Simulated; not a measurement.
# Ag4F3: from a guess to a relaxed structure, part 2 of 4

Where does this trial cell of Ag4F3 go when cell and atoms are let free, and does the end survive a random kick?

DFT PBE, scalar-relativistic, plane waves, PAW.

## (3) Coarse relaxation

input.yaml reads:

```yaml
crystal:
  lattice:
    - [4.98402377, 0.0, 0.0]
    - [0.0, 4.98402377, 0.0]
    - [0.0, 0.0, 4.98402377]
  atoms:
    - { symbol: Ag, position: [0.72068733, 0.72068733, 0.72068733] }
    - { symbol: Ag, position: [0.27931267, 0.27931267, 0.72068733] }
    - { symbol: Ag, position: [0.27931267, 0.72068733, 0.27931267] }
    - { symbol: Ag, position: [0.72068733, 0.27931267, 0.27931267] }
    - { symbol: F, position: [0.0, 0.0, 0.5] }
    - { symbol: F, position: [0.5, 0.0, 0.0] }
    - { symbol: F, position: [0.0, 0.5, 0.0] }
basis:
  ecutwfc: 420
kpoints:
  mp_grid: { grid: [4, 4, 4] }
hamiltonian:
  xc: pbe
scf:
  occupations: { method: gaussian, width: 0.1 }
  lower_state_search: "off"
output:
  forces: true
  stress: true
  eigenvalues: true
relax:
  adjacent_minimum: "off"
  f_tol: 0.04
  max_steps: 70
  cell: { stress_tol: 0.4 }
```

Started as:

```
$ dft run input.yaml --threads 1 --pin off --max-ram 2048MiB --backend cpu --events-out ev --progress --plain --runs-dir out
```

The program printed:

```text
Warning: RAYON_NUM_THREADS=1 ignored (pool sized by the plan → 1); use --threads N
Engine: dft, aarch64-unknown-linux-gnu
Pseudopotentials: kind: paw
Pseudopotential: Ag, paw, valence charge 19, recommended cutoff 420 eV (normal), Ag.paw
Pseudopotential: F, paw, valence charge 7, recommended cutoff 420 eV (normal), F.paw
Functional definition: PBE
  parameter kappa = 0.804
  parameter beta = 0.06672455060314922
  exchange = pbe_x(kappa = kappa, mu = beta*pi^2/3)
  correlation = pbe_c(beta = beta)
Crystal: 7 atoms, lattice volume = 123.806 Å³
Basis set: ecut = 420 eV, 2469 PW (Γ), exchange–correlation on 72×72×72 points (8 copies of the dense FFT grid, shifted against one another)
Bands: 59, of which v1, the nominal top of the filled ones, is band 49 counted from 1 (48 counted from 0)
Symmetry: 24 space group operations
Space group: P-43m (ITA 215), of the structure as read, at distance tolerance 5.0e-5 Å
k-points: 10 of 64 (time reversal used)
Non-local potential: Ag, projectors of the file, l = 0: 3, l = 1: 2, l = 2: 2, l = 3: 1
Non-local potential: F, projectors of the file, l = 0: 2, l = 1: 2, l = 2: 1
PAW form: soft (Blöchl's): semilocal exchange-correlation on the pseudo side does not see the compensation charge
PAW one-centre angular grid: Ag, 590 points (default); XC on 64 Gauss nodes
PAW one-centre angular grid: F, 110 points (default); XC on 64 Gauss nodes
Initial density: superposition of atomic densities (neutral atoms: chi_scale 0, normalization atom), corrected by the library's trained network
Initial wavefunctions: pseudopotential atomic-orbital guess
Functional: x = pbe(κ = 0.804, μ = 0.2195149727645171), c = pbe(β = 0.06672455060314922)
SCF iter   1: F=—  HF=-32783.827254 eV  |F-HF|=—  |Δ(HF+E_count)|=         —  Δρ=2.99e-3  dr2=8.67e-3  ethr=1.77e-3  ⟨swp⟩=6.0  Hψ=1938  notcnv=0  defer=13
preconditioner: auto → LDOS  [insulator: Δε(μ)=0.407 eV  Ē_g=11.644 eV  σ=0.100 eV  W_gap=0.83  n_scr=32 (ndim 8)  ℏωp=26.9 eV  f_vac=0.122  D(μ)=1.33/eV (n_scr^D=6)  ε∞_Penn≈6.3  β→1.0]
SCF iter   2: F=—  HF=-32783.831449 eV  |F-HF|=—  |Δ(HF+E_count)|=   4.19e-3  Δρ=1.40e-3  dr2=2.54e-3  ethr=8.93e-6  ⟨swp⟩=3.1  Hψ=1058  notcnv=0  defer=19
SCF iter   3: F=—  HF=-32783.831813 eV  |F-HF|=—  |Δ(HF+E_count)|=   3.65e-4  Δρ=1.20e-3  dr2=2.30e-3  ethr=2.62e-6  ⟨swp⟩=2.0  Hψ=993  notcnv=0  defer=19
SCF iter   4: F=—  HF=-32783.831201 eV  |F-HF|=—  |Δ(HF+E_count)|=   6.13e-4  Δρ=2.25e-4  dr2=1.02e-4  ethr=2.37e-6  ⟨swp⟩=2.0  Hψ=763  notcnv=0  defer=19
SCF iter   5: F=—  HF=-32783.831201 eV  |F-HF|=—  |Δ(HF+E_count)|=   5.48e-7  Δρ=1.03e-4  dr2=1.04e-5  ethr=1.05e-7  ⟨swp⟩=2.2  Hψ=792  notcnv=0  defer=19
SCF iter   6: F=—  HF=-32783.831081 eV  |F-HF|=—  |Δ(HF+E_count)|=   1.21e-4  Δρ=2.96e-5  dr2=7.12e-7  ethr=1.07e-8  ⟨swp⟩=2.0  Hψ=991  notcnv=0  defer=19
SCF iter   7: F=-32783.831081 eV  HF=-32783.831081 eV  |F-HF|=4.46e-8  |Δ(HF+E_count)|=   1.33e-7  Δρ=5.85e-6  dr2=2.34e-8  ethr=1.03e-10  ⟨swp⟩=8.2  Hψ=2487  notcnv=0
SCF 1 converged in 7 iterations: F = -32783.831081 eV  dr2 = 2.34e-8
relax step   1: F+E_penalty+E_count = -32783.83108080 eV  Δ(F+E_penalty+E_count) = +0.000e0 eV  max|allowed force component| = 7.944e-1 eV/Å  Δτ_max = 0.0000 Å  P = +3.995 GPa  Ω = 123.806 Å³  (7 SCF iters, dr2 threshold 1.00e-7 eV, accepted)
Crystal: 7 atoms, lattice volume = 120.470 Å³
Basis set: ecut = 420 eV, 2373 PW (Γ), exchange–correlation on 72×72×72 points (8 copies of the dense FFT grid, shifted against one another)
Initial density: handed on by an earlier stage of this run
Initial wavefunctions: those handed on with the density
iter 1 solved again at ethr=1.94e-3 eV; its pass at ethr=3.10e-3 eV (dr2=1.88e0 eV) is discarded
SCF iter   1: F=—  HF=-32784.934937 eV  |F-HF|=—  |Δ(HF+E_count)|=         —  Δρ=2.89e-2  dr2=1.90e0  ethr=1.94e-3  ⟨swp⟩=1.5  Hψ=2848  notcnv=0
preconditioner: auto → LDOS  [insulator: Δε(μ)=0.149 eV  Ē_g=11.811 eV  σ=0.100 eV  W_gap=0.67  n_scr=32 (ndim 8)  ℏωp=27.3 eV  f_vac=0.135  D(μ)=1.28/eV (n_scr^D=6)  ε∞_Penn≈6.3  β→1.0]
SCF iter   2: F=—  HF=-32785.271218 eV  |F-HF|=—  |Δ(HF+E_count)|=   3.36e-1  Δρ=4.02e-2  dr2=2.89e0  ethr=1.94e-3  ⟨swp⟩=3.7  Hψ=1331  notcnv=0  defer=1
SCF iter   3: F=—  HF=-32784.413746 eV  |F-HF|=—  |Δ(HF+E_count)|=   8.57e-1  Δρ=9.57e-3  dr2=1.56e-1  ethr=1.94e-3  ⟨swp⟩=2.0  Hψ=960  notcnv=0  defer=40
SCF iter   4: F=—  HF=-32784.373429 eV  |F-HF|=—  |Δ(HF+E_count)|=   4.03e-2  Δρ=1.69e-3  dr2=2.76e-3  ethr=1.61e-4  ⟨swp⟩=2.0  Hψ=910  notcnv=0  defer=40
SCF iter   5: F=—  HF=-32784.373060 eV  |F-HF|=—  |Δ(HF+E_count)|=   3.68e-4  Δρ=6.89e-4  dr2=3.93e-4  ethr=2.84e-6  ⟨swp⟩=2.0  Hψ=1011  notcnv=0  defer=40
SCF iter   6: F=—  HF=-32784.372955 eV  |F-HF|=—  |Δ(HF+E_count)|=   1.05e-4  Δρ=1.13e-4  dr2=6.65e-6  ethr=4.05e-7  ⟨swp⟩=2.1  Hψ=886  notcnv=0  defer=40
SCF iter   7: F=-32784.372970 eV  HF=-32784.372970 eV  |F-HF|=8.17e-8  |Δ(HF+E_count)|=   1.48e-5  Δρ=1.94e-5  dr2=1.78e-7  ethr=7.22e-10  ⟨swp⟩=11.0  Hψ=2676  notcnv=0
SCF 2 converged in 7 iterations: F = -32784.372970 eV  dr2 = 1.78e-7
relax step   2: F+E_penalty+E_count = -32784.37297000 eV  Δ(F+E_penalty+E_count) = -5.419e-1 eV  max|allowed force component| = 1.373e-1 eV/Å  Δτ_max = 0.1987 Å  P = +3.157 GPa  Ω = 120.470 Å³  energy of the carried Pulay correction = +6.944e-3 eV  (7 SCF iters, dr2 threshold 7.00e-7 eV, accepted)
Crystal: 7 atoms, lattice volume = 128.383 Å³
Basis set: ecut = 420 eV, 2517 PW (Γ), exchange–correlation on 72×72×72 points (8 copies of the dense FFT grid, shifted against one another)
iter 1 solved again at ethr=4.74e-4 eV; its pass at ethr=3.10e-3 eV (dr2=4.60e-1 eV) is discarded
SCF iter   1: F=—  HF=-32784.525792 eV  |F-HF|=—  |Δ(HF+E_count)|=         —  Δρ=1.25e-2  dr2=4.67e-1  ethr=4.74e-4  ⟨swp⟩=1.7  Hψ=2490  notcnv=0
preconditioner: auto → LDOS  [insulator: Δε(μ)=0.365 eV  Ē_g=11.482 eV  σ=0.100 eV  W_gap=0.83  n_scr=32 (ndim 8)  ℏωp=26.4 eV  f_vac=0.145  D(μ)=1.33/eV (n_scr^D=6)  ε∞_Penn≈6.3  β→1.0]
SCF iter   2: F=—  HF=-32784.483347 eV  |F-HF|=—  |Δ(HF+E_count)|=   4.24e-2  Δρ=1.37e-2  dr2=3.52e-1  ethr=4.74e-4  ⟨swp⟩=3.0  Hψ=1215  notcnv=0
SCF iter   3: F=—  HF=-32784.388704 eV  |F-HF|=—  |Δ(HF+E_count)|=   9.46e-2  Δρ=2.23e-3  dr2=3.27e-3  ethr=3.63e-4  ⟨swp⟩=2.0  Hψ=952  notcnv=0  defer=38
SCF iter   4: F=—  HF=-32784.390463 eV  |F-HF|=—  |Δ(HF+E_count)|=   1.76e-3  Δρ=9.37e-4  dr2=9.90e-4  ethr=3.37e-6  ⟨swp⟩=2.0  Hψ=1012  notcnv=0  defer=38
SCF iter   5: F=—  HF=-32784.390587 eV  |F-HF|=—  |Δ(HF+E_count)|=   1.24e-4  Δρ=3.64e-4  dr2=1.05e-4  ethr=1.02e-6  ⟨swp⟩=2.3  Hψ=907  notcnv=0  defer=38
SCF iter   6: F=—  HF=-32784.390347 eV  |F-HF|=—  |Δ(HF+E_count)|=   2.40e-4  Δρ=7.45e-5  dr2=3.60e-6  ethr=1.08e-7  ⟨swp⟩=2.1  Hψ=873  notcnv=0  defer=38
SCF iter   7: F=-32784.390356 eV  HF=-32784.390355 eV  |F-HF|=1.46e-7  |Δ(HF+E_count)|=   8.23e-6  Δρ=1.46e-5  dr2=1.51e-7  ethr=7.22e-10  ⟨swp⟩=9.3  Hψ=2496  notcnv=0
SCF 3 converged in 7 iterations: F = -32784.390356 eV  dr2 = 1.51e-7
relax step   3: F+E_penalty+E_count = -32784.39035562 eV  Δ(F+E_penalty+E_count) = -1.739e-2 eV  max|allowed force component| = 1.615e-1 eV/Å  Δτ_max = 0.0460 Å  P = -1.021 GPa  Ω = 128.383 Å³  energy of the carried Pulay correction = -9.231e-3 eV  (7 SCF iters, dr2 threshold 7.00e-7 eV, accepted)
Crystal: 7 atoms, lattice volume = 126.378 Å³
iter 1 solved again at ethr=6.03e-5 eV; its pass at ethr=3.10e-3 eV (dr2=5.85e-2 eV) is discarded
SCF iter   1: F=—  HF=-32784.437282 eV  |F-HF|=—  |Δ(HF+E_count)|=         —  Δρ=4.80e-3  dr2=6.14e-2  ethr=6.03e-5  ⟨swp⟩=1.8  Hψ=2462  notcnv=0
preconditioner: auto → LDOS  [insulator: Δε(μ)=0.361 eV  Ē_g=11.509 eV  σ=0.100 eV  W_gap=0.84  n_scr=32 (ndim 8)  ℏωp=26.6 eV  f_vac=0.141  D(μ)=1.38/eV (n_scr^D=6)  ε∞_Penn≈6.4  β→1.0]
SCF iter   2: F=—  HF=-32784.438393 eV  |F-HF|=—  |Δ(HF+E_count)|=   1.11e-3  Δρ=6.24e-3  dr2=6.82e-2  ethr=6.03e-5  ⟨swp⟩=2.1  Hψ=1140  notcnv=0
SCF iter   3: F=—  HF=-32784.419611 eV  |F-HF|=—  |Δ(HF+E_count)|=   1.88e-2  Δρ=1.16e-3  dr2=1.79e-3  ethr=6.03e-5  ⟨swp⟩=2.0  Hψ=847  notcnv=0
SCF iter   4: F=—  HF=-32784.419454 eV  |F-HF|=—  |Δ(HF+E_count)|=   1.57e-4  Δρ=3.79e-4  dr2=1.53e-4  ethr=1.84e-6  ⟨swp⟩=2.0  Hψ=897  notcnv=0
SCF iter   5: F=—  HF=-32784.419312 eV  |F-HF|=—  |Δ(HF+E_count)|=   1.41e-4  Δρ=1.52e-4  dr2=1.86e-5  ethr=1.58e-7  ⟨swp⟩=2.0  Hψ=1025  notcnv=0
SCF iter   6: F=-32784.419313 eV  HF=-32784.419312 eV  |F-HF|=8.73e-7  |Δ(HF+E_count)|=   4.23e-7  Δρ=2.78e-5  dr2=4.14e-7  ethr=7.22e-10  ⟨swp⟩=5.1  Hψ=2629  notcnv=0
SCF 4 converged in 6 iterations: F = -32784.419313 eV  dr2 = 4.14e-7
relax step   4: F+E_penalty+E_count = -32784.41931288 eV  Δ(F+E_penalty+E_count) = -2.896e-2 eV  max|allowed force component| = 2.471e-2 eV/Å  Δτ_max = 0.0254 Å  P = -0.190 GPa  Ω = 126.378 Å³  energy of the carried Pulay correction = -5.229e-3 eV  (6 SCF iters, dr2 threshold 7.00e-7 eV, accepted)
Initial wavefunctions: pseudopotential atomic-orbital guess (no wavefunctions were taken with the density)
iter 1 solved again at ethr=1.14e-7 eV; its pass at ethr=3.10e-3 eV (dr2=1.10e-4 eV) is discarded
SCF iter   1: F=—  HF=-32784.425325 eV  |F-HF|=—  |Δ(HF+E_count)|=         —  Δρ=1.73e-4  dr2=6.56e-6  ethr=1.14e-7  ⟨swp⟩=3.0  Hψ=3505  notcnv=0
preconditioner: auto → LDOS  [insulator: Δε(μ)=0.363 eV  Ē_g=11.527 eV  σ=0.100 eV  W_gap=0.84  n_scr=32 (ndim 8)  ℏωp=26.6 eV  f_vac=0.141  D(μ)=1.35/eV (n_scr^D=6)  ε∞_Penn≈6.3  β→1.0]
SCF iter   2: F=—  HF=-32784.425224 eV  |F-HF|=—  |Δ(HF+E_count)|=   1.01e-4  Δρ=1.01e-4  dr2=7.06e-6  ethr=6.76e-9  ⟨swp⟩=2.0  Hψ=916  notcnv=0
SCF iter   3: F=—  HF=-32784.425222 eV  |F-HF|=—  |Δ(HF+E_count)|=   1.87e-6  Δρ=1.81e-5  dr2=4.63e-7  ethr=6.76e-9  ⟨swp⟩=2.0  Hψ=915  notcnv=0
SCF iter   4: F=—  HF=-32784.425222 eV  |F-HF|=—  |Δ(HF+E_count)|=   5.21e-8  Δρ=7.25e-6  dr2=5.63e-8  ethr=4.77e-10  ⟨swp⟩=2.0  Hψ=885  notcnv=0
SCF iter   5: F=—  HF=-32784.425222 eV  |F-HF|=—  |Δ(HF+E_count)|=   5.48e-9  Δρ=2.41e-6  dr2=4.75e-9  ethr=5.80e-11  ⟨swp⟩=2.3  Hψ=912  notcnv=0
SCF iter   6: F=-32784.425222 eV  HF=-32784.425222 eV  |F-HF|=1.31e-10  |Δ(HF+E_count)|=  9.17e-10  Δρ=7.15e-7  dr2=4.60e-10  ethr=4.62e-12  ⟨swp⟩=4.8  Hψ=1985  notcnv=0
SCF 5 converged in 6 iterations: F = -32784.425222 eV  dr2 = 4.60e-10
relax step   5: F+E_penalty+E_count = -32784.42522232 eV  Δ(F+E_penalty+E_count) = -5.909e-3 eV  max|allowed force component| = 2.472e-2 eV/Å  Δτ_max = 0.0000 Å  P = -0.105 GPa  Ω = 126.378 Å³  stress off target by 1.05e-1 GPa  SCF on the basis re-selected at this cell (its energy is not comparable with the rows above)  (6 SCF iters)
basis re-selected at this cell: Δ(F+E_penalty+E_count) = -5.909e-3 eV, ΔP = +0.085 GPa vs the last step (what re-selecting the basis moved, of the pressure what is left beyond the Pulay correction that the steps carried, after the strain that the cell walked since its last selection, with what the two solves' SCF thresholds leave and, on support functions, any second-order correction that the steps lacked; it is no measure of the basis error at this ecutwfc). This SCF's stress stands 1.05e-1 GPa from its target on what of the cell is left free (relax.cell.stress_tol is 4.00e-1 GPa) and its largest allowed force component is 2.47e-2 eV/Å (relax.f_tol is 4.00e-2 eV/Å): within both
SCF converged after 6 iterations
Free energy (F): -32784.425222 eV
Harris-Foulkes:  -32784.425222 eV  (|F-HF|=1.31e-10)
Internal energy: -32784.418450 eV  (E = F + TS)
E sigma→0 (E₀):  -32784.421836 eV
Entropy (-TS):   -0.006772 eV (-0.967 meV/atom)
Fermi energy:    7.977001 eV
--- Per-component energies (eV) ---
  E_band       = -1524.732572
  E_kinetic    = 2724.947446
  E_local      = -13527.266799  (includes V_loc(G=0)·N_el)
  E_nonlocal   = 552.370413
  E_hartree    = 5908.516286
  E_xc         = -970.708853
  E_vxc        = -1234.982757  (∫ρ·V_xc dr)
  E_paw        = -16217.810295  (= ΣΔE_a)
  E_vpaw       = -1856.838701  (= ΣTr[D̂ρ^β])
  E_aug_tail   = 0.007457  (compensation charges beyond the density's cutoff)
  E_ewald      = -11254.474104
  E_smearing   = -0.006772  (= −TS)
  E_closure    = 0.000000  (closes the sum)
  Σ components = -32784.425222   (vs F -32784.425222, Δ=0.00e0)
--- Forces (eV/Å), atoms counted from 1 ---
  atom   1  Ag    -0.02471576    -0.02471576    -0.02471576
  atom   2  Ag     0.02471576     0.02471576    -0.02471576
  atom   3  Ag     0.02471576    -0.02471576     0.02471576
  atom   4  Ag    -0.02471576     0.02471576     0.02471576
  atom   5  F     -0.00000000     0.00000000    -0.00000000
  atom   6  F     -0.00000000    -0.00000000     0.00000000
  atom   7  F     -0.00000000     0.00000000     0.00000000
  max |Σ_I F_I| component: 2.43e-17 eV/Å
--- Stress (GPa, compression-positive) ---
       -0.104901       0.000000      -0.000000
        0.000000      -0.104901       0.000000
       -0.000000       0.000000      -0.104901
  P = ⅓ Tr σ = -0.1049 GPa (-1.049 kbar)
--- Band table (eV; the first three rows and the last of 10) ---
  k-point 0: bands = ["-81.9999", "-81.9921", "-81.9921", "-81.9921", "-45.6174", "-45.5509", "-45.5509", "-45.5509", "-45.5001", "-45.5001", "-45.4812", "-45.4812", "-45.4812", "-45.4685", "-45.4685", "-45.4685", "-14.1010", "-14.0056", "-14.0056", "3.1592", "3.1592", "3.1592", "3.5932", "3.5932", "3.5932", "3.7765", "3.7765", "3.7765", "4.1097", "5.0129", "5.0129", "5.5202", "5.5202", "5.5202", "5.6971", "5.7563", "5.7563", "6.0316", "6.0316", "6.0316", "6.0969", "6.0969", "6.0969", "6.4771", "6.4771", "6.4771", "7.2903", "7.2903", "7.2903", "12.8987", "13.2083", "13.2083", "14.1382", "14.1382", "14.1382", "18.2058", "18.2058", "18.2058", "20.1471"]
  k-point 1: bands = ["-81.9999", "-81.9921", "-81.9921", "-81.9921", "-45.6172", "-45.5511", "-45.5511", "-45.5510", "-45.4995", "-45.4984", "-45.4830", "-45.4817", "-45.4817", "-45.4691", "-45.4677", "-45.4677", "-14.0877", "-14.0172", "-14.0056", "3.0447", "3.1903", "3.1903", "3.5396", "3.5576", "3.5576", "3.6869", "3.9067", "3.9067", "4.1544", "5.0061", "5.2016", "5.2767", "5.2767", "5.4877", "5.6390", "5.8338", "5.9100", "6.0149", "6.0149", "6.0652", "6.0885", "6.0885", "6.2409", "6.6240", "6.6240", "6.7413", "6.9509", "7.2943", "7.2943", "10.9559", "13.5845", "13.7872", "14.1530", "14.1530", "16.6910", "17.0885", "17.2441", "17.2441", "19.2403"]
  k-point 2: bands = ["-81.9998", "-81.9922", "-81.9921", "-81.9921", "-45.6170", "-45.5513", "-45.5513", "-45.5512", "-45.4989", "-45.4962", "-45.4853", "-45.4822", "-45.4822", "-45.4697", "-45.4671", "-45.4671", "-14.0663", "-14.0371", "-14.0056", "2.9295", "3.2165", "3.2165", "3.4923", "3.5356", "3.5356", "3.6455", "4.0764", "4.0764", "4.1922", "5.0061", "5.0061", "5.0443", "5.3294", "5.4146", "5.6271", "5.9751", "6.0170", "6.0170", "6.0238", "6.0302", "6.0759", "6.0759", "6.3418", "6.4884", "6.7367", "6.7367", "7.2960", "7.2960", "7.5080", "9.4965", "14.1717", "14.1717", "14.5058", "14.8704", "15.3951", "16.6752", "16.6752", "18.2657", "19.2212"]
  k-point 9: bands = ["-81.9995", "-81.9922", "-81.9922", "-81.9922", "-45.6171", "-45.5523", "-45.5523", "-45.5523", "-45.4929", "-45.4929", "-45.4867", "-45.4867", "-45.4867", "-45.4665", "-45.4665", "-45.4665", "-14.0351", "-14.0351", "-14.0351", "3.2353", "3.2353", "3.2353", "3.2579", "3.5930", "3.5930", "3.5930", "3.9199", "3.9199", "4.7787", "5.0376", "5.0376", "5.0376", "5.3972", "5.3972", "5.3972", "5.8637", "5.8637", "5.8637", "6.0259", "6.0259", "6.0926", "6.0926", "6.0926", "6.2795", "6.2795", "7.3546", "7.3546", "7.3546", "8.1973", "12.0471", "12.0471", "12.0471", "13.4380", "13.4380", "13.4380", "15.0842", "20.7118", "20.7118", "22.1024"]
--- Relaxed structure (4 steps of the walk, 4 accepted, 1 SCFs on fresh bases) ---
  F+E_penalty+E_count = -32784.42522232 eV   max|allowed force component| = 2.472e-2 eV/Å   (the final SCF, on the basis selected at the relaxed cell)
  cell:  # Å, volume = 126.3776 Å³
    - [5.018300790654225, 6.419766481290788e-35, 1.7333369499485123e-33]
    - [-6.419766481290783e-35, 5.018300790654225, -7.2222372914521344e-34]
    - [1.4765462906968807e-33, -9.790143883968453e-34, 5.018300790654225]
  atoms:
    - { symbol: Ag, position: [0.7000554639088844, 0.7000554639088844, 0.7000554639088844] }
    - { symbol: Ag, position: [0.2999445360911155, 0.2999445360911155, 0.7000554639088844] }
    - { symbol: Ag, position: [0.2999445360911155, 0.7000554639088844, 0.2999445360911155] }
    - { symbol: Ag, position: [0.7000554639088844, 0.2999445360911155, 0.2999445360911155] }
    - { symbol: F, position: [-1.1436152734843276e-18, 4.972240319497068e-19, 0.5] }
    - { symbol: F, position: [0.5, 4.972240319497077e-19, -9.944480638994192e-20] }
    - { symbol: F, position: [-1.1436152734843266e-18, 0.5, -9.944480638994076e-20] }
```

It took 64 s on 1 thread of Arm Neoverse N1, shared host; peak memory 0.42 GiB.

Relaxation path:

```
step  E - E(step 1) (eV/cell)  largest force component (eV/Å)  pressure (GPa)  volume (Å³)
   1                   0.0000                          0.7944            3.99       123.81
   2                  -0.5419                          0.1373            3.16       120.47
   3                  -0.5593                          0.1615           -1.02       128.38
   4                  -0.5882                          0.0247           -0.19       126.38
   5                  -0.5941                          0.0247           -0.10       126.38
```

Step 1 is the start. Step 5 repeats the geometry before it on a plane-wave basis chosen anew for that cell, so its energy need not be comparable with the rows above.

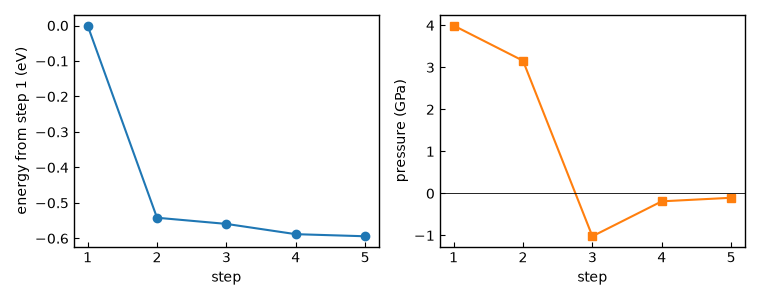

Energy and pressure along the relaxation.

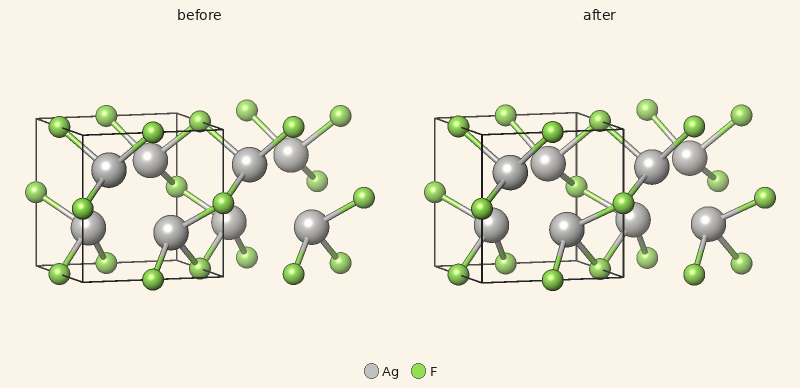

Before and after, at one scale.

|  | before | after | change |
| --- | --- | --- | --- |
| a (Å) | 4.984 | 5.018 | +0.7 % |
| b (Å) | 4.984 | 5.018 | +0.7 % |
| c (Å) | 4.984 | 5.018 | +0.7 % |
| volume (Å³/atom) | 17.69 | 18.05 | +2.1 % |
| shortest distance (Å) | 2.255 | 2.354 | +4.4 % |
| space group (0.01 Å) | P-43m | P-43m | same |

Forces and stress were held to the start's 24 operations: a distortion of lower symmetry was not tested.

[end of part 2 of 4]
